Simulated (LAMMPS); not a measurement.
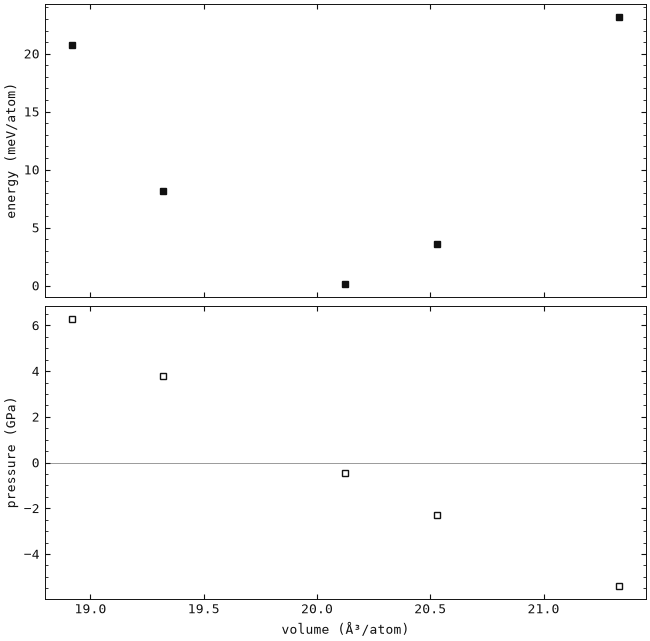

The figure shows the energy and pressure against volume for Si, space group P6_3/mmc (No. 194).

Structure:
```yaml
crystal:
  lattice:
    - [3.83132, 0.00000, 0.00000]
    - [-1.91566, 3.31802, 0.00000]
    - [0.00000, 0.00000, 6.33262]
  atoms:
    - { symbol: Si, position: [0.66667, 0.33333, 0.93699] }
    - { symbol: Si, position: [0.33333, 0.66667, 0.43699] }
    - { symbol: Si, position: [0.66667, 0.33333, 0.56301] }
    - { symbol: Si, position: [0.33333, 0.66667, 0.06301] }
```

Method: interatomic potential or force field; energies at scaled volumes of the given cell, shape and fractions fixed unless a setting frees them, counted from the fit's minimum, third-order Birch-Murnaghan fit (LAMMPS 22 Jul 2025 update 4).

| setting | value |
| --- | --- |
| method | MEAM |
| potentials | library.meam |

The points at volume 19.72 Å³/atom and 20.93 Å³/atom are left out of the plot. What values does the calculation give there?

```
volume (Å³/atom)  energy (meV/atom)  pressure (GPa)
           19.72               1.46            1.55
           20.93              11.43           -3.91
```

Caveats: shape and atomic fractions are frozen while scaling, which makes layered, chain and framework solids too stiff.

The LAMMPS run behind this took 0.08 s of wall time on one thread of Arm Neoverse V2. Launch command: `lmp -in in.lammps -log none -nocite`. The host was shared with other jobs, which can slow a run.
